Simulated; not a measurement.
**Energy of Tl along a strain of the cell**

System: Tl (1 atom in the cell).
Method: DFT r2SCAN, scalar-relativistic, plane waves, PAW, no spin polarisation.

The 5 runs differ only in the geometry, by a strain of the cell at fixed fractional positions. Against run 3, the strain is εxx = η and εyy = η. The structure derives from an entry of the Crystallography Open Database.

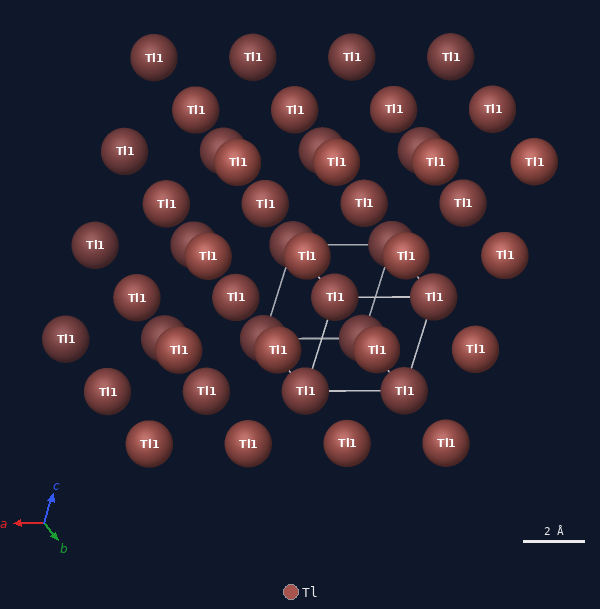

Figure 1. The structure of run 3 (spheres-only view of the cell of the calculation, repeated 3 × 2 × 3, seen at an oblique angle; atoms are numbered from 1 in the order of the input). An atom can appear more than once, as a periodic image.

## Input of run 3
```yaml
crystal:
  lattice:
    - [-1.941, 1.941, 1.78572]
    - [1.941, -1.941, 1.78572]
    - [1.941, 1.941, -1.78572]
  atoms:
    - { symbol: Tl, position: [0.0, 0.0, 0.0] }
basis:
  ecutwfc: 500
kpoints:
  mp_grid: { grid: [18, 18, 18] }
hamiltonian:
  xc: r2scan
scf:
  occupations: { method: gaussian, width: 0.15 }
output:
  forces: true
  stress: true
  eigenvalues: true
```

Command:
```bash
dft run input.yaml --threads 1 --pin off --max-ram 2560MiB --backend cpu --events-out ev --progress --plain --runs-dir out
```

Run 2 differs from it as follows:
```diff
-    - [-1.941, 1.941, 1.78572]
-    - [1.941, -1.941, 1.78572]
-    - [1.941, 1.941, -1.78572]
+    - [-1.86336, 1.86336, 1.78572]
+    - [1.86336, -1.86336, 1.78572]
+    - [1.86336, 1.86336, -1.78572]
```

## Results, with one run withheld

| run | strain parameter η (%) | free energy per atom, from the lowest run given (meV) | pressure (GPa) |
| --- | --- | --- | --- |
| 1 | −8.0000 | 304.46 | 18.71 |
| 2 | −4.0000 | ? | ? |
| 3 | 0.0000 | 34.16 | 4.79 |
| 4 | 4.0000 | 0.00 | 1.16 |
| 5 | 8.0000 | 7.04 | −1.14 |

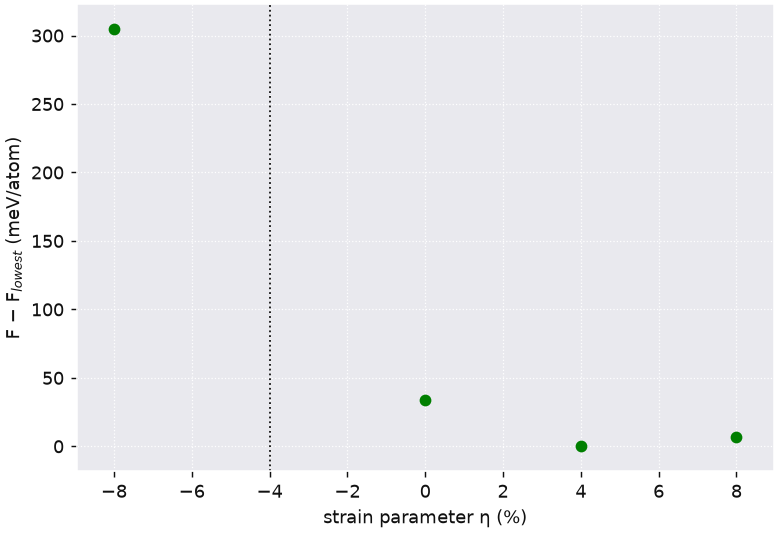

Figure 2. Free energy per atom of the runs given; the dotted line marks run 2.

Estimate the energy of run 2 from the others.

A quadratic polynomial in the coordinate, fitted to the 4 runs given, misses them by at most 5.70 meV per atom. With x = η − 1.0000, it reads F = 21.869 − 14.722 x + 1.8442 x² (meV per atom). At run 2 it gives 141.58 meV per atom, and the run itself gives 127.13. The fit has its minimum at η = 4.9914 %. The fit misses that run by 14.45 meV per atom.

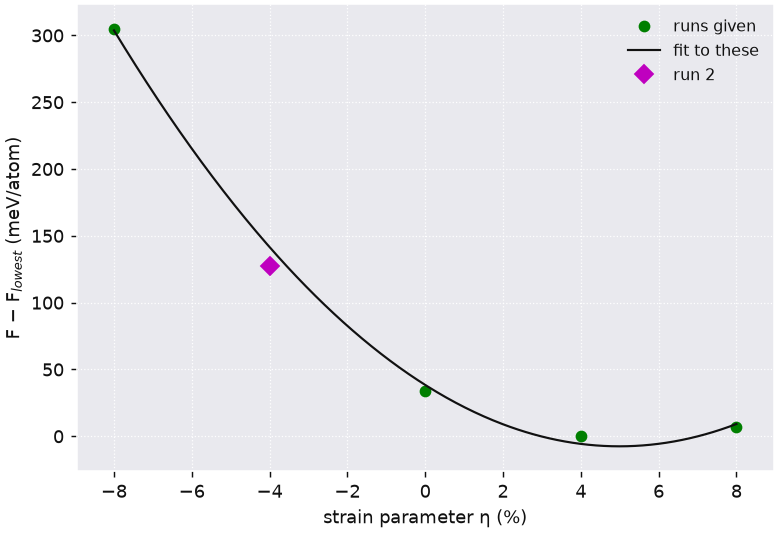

Figure 3. The fit and the withheld run.

## Output, shortened to warnings, some set-up lines, iterations and results (run 2)
```
Basis set: ecut = 500 eV, 635 PW (Γ), exchange–correlation on 96×96×96 points (64 copies of the dense FFT grid, shifted against one another)
Symmetry: 16 space group operations
k-points: 480 of 5832
Initial density: superposition of atomic densities (neutral atoms: chi_scale 0, normalization atom), corrected by the library's trained network
[...]
SCF iter   1: F=—  HF=-11458.444239 eV  |F-HF|=—  |Δ(HF+E_count)|=         —  Δρ=9.14e-3  dr2=1.74e-2  dr2_τ=7.82e-3  ethr=1.77e-3  ⟨swp⟩=5.5  Hψ=34750  notcnv=0
SCF iter   2: F=—  HF=-11458.447872 eV  |F-HF|=—  |Δ(HF+E_count)|=   3.63e-3  Δρ=3.79e-3  dr2=3.54e-3  dr2_τ=2.75e-4  ethr=1.33e-4  ⟨swp⟩=2.6  Hψ=12654  notcnv=0  defer=31
SCF iter   3: F=—  HF=-11458.447164 eV  |F-HF|=—  |Δ(HF+E_count)|=   7.07e-4  Δρ=6.07e-4  dr2=9.79e-5  dr2_τ=3.17e-6  ethr=2.72e-5  ⟨swp⟩=2.1  Hψ=7967  notcnv=0  defer=31
SCF iter   4: F=—  HF=-11458.447293 eV  |F-HF|=—  |Δ(HF+E_count)|=   1.28e-4  Δρ=2.44e-4  dr2=1.29e-5  dr2_τ=1.43e-7  ethr=7.53e-7  ⟨swp⟩=2.2  Hψ=7971  notcnv=0  defer=31
SCF iter   5: F=—  HF=-11458.447312 eV  |F-HF|=—  |Δ(HF+E_count)|=   1.95e-5  Δρ=4.05e-5  dr2=3.09e-7  dr2_τ=3.42e-8  ethr=9.91e-8  ⟨swp⟩=2.0  Hψ=8189  notcnv=0  defer=31
SCF iter   6: F=-11458.447313 eV  HF=-11458.447313 eV  |F-HF|=6.71e-8  |Δ(HF+E_count)|=   7.68e-7  Δρ=1.56e-5  dr2=4.71e-8  dr2_τ=2.89e-9  ethr=7.69e-10  ⟨swp⟩=6.4  Hψ=26074  …
SCF 1 converged in 6 iterations: F = -11458.447313 eV  dr2 = 4.71e-8
SCF converged after 6 iterations
Free energy (F): -11458.447313 eV
Harris-Foulkes:  -11458.447313 eV  (|F-HF|=6.71e-8)
Internal energy: -11458.443915 eV  (E = F + TS)
E sigma→0 (E₀):  -11458.445614 eV
Entropy (-TS):   -0.003398 eV (-3.398 meV/atom)
Fermi energy:    12.632245 eV
--- Per-component energies (eV) ---
  E_band       = 26.888493
  E_kinetic    = 336.527735
  E_local      = -792.212494  (includes V_loc(G=0)·N_el)
  E_nonlocal   = 317.364129
  E_hartree    = 295.538463
  E_xc         = -219.694235
  E_vxc        = -158.149014  (∫ρ·V_xc dr)
  E_paw        = -10191.874022  (= ΣΔE_a)
  E_vpaw       = -279.735175  (= ΣTr[D̂ρ^β])
  E_aug_tail   = 0.000017  (compensation charges beyond the density's cutoff)
  E_vtau       = 12.021179  (kinetic-family band-sum trace: ∫τ·v_τ [+ j·A + Jᵃ·Aᵃ] dr)
  E_ewald      = -1205.133269
  E_core_change = 1.039761  (= ΣΔE_core)
  E_smearing   = -0.003398  (= −TS)
  E_closure    = -0.000000  (closes the sum)
  Σ components = -11458.447313   (vs F -11458.447313, Δ=0.00e0)
--- Forces (eV/Å), atoms counted from 1 ---
  atom   1  Tl     0.00000000     0.00000000    -0.00000000
  max |Σ_I F_I| component: 3.70e-32 eV/Å
--- Stress (GPa, compression-positive) ---
       10.033974       0.000000      -0.000000
        0.000000      10.033974      -0.000000
        0.000000      -0.000000      10.872271
  P = ⅓ Tr σ = 10.3134 GPa (103.134 kbar)
```

Notes: Spin–orbit coupling is left out, which matters for Tl.

Cost: 5 timed runs behind this (r2SCAN single point) took 5.7 to 19 s of wall time each (median 18 s), on one thread of Arm Neoverse V1. The hosts were shared, so the times are rough. The program was a development build.
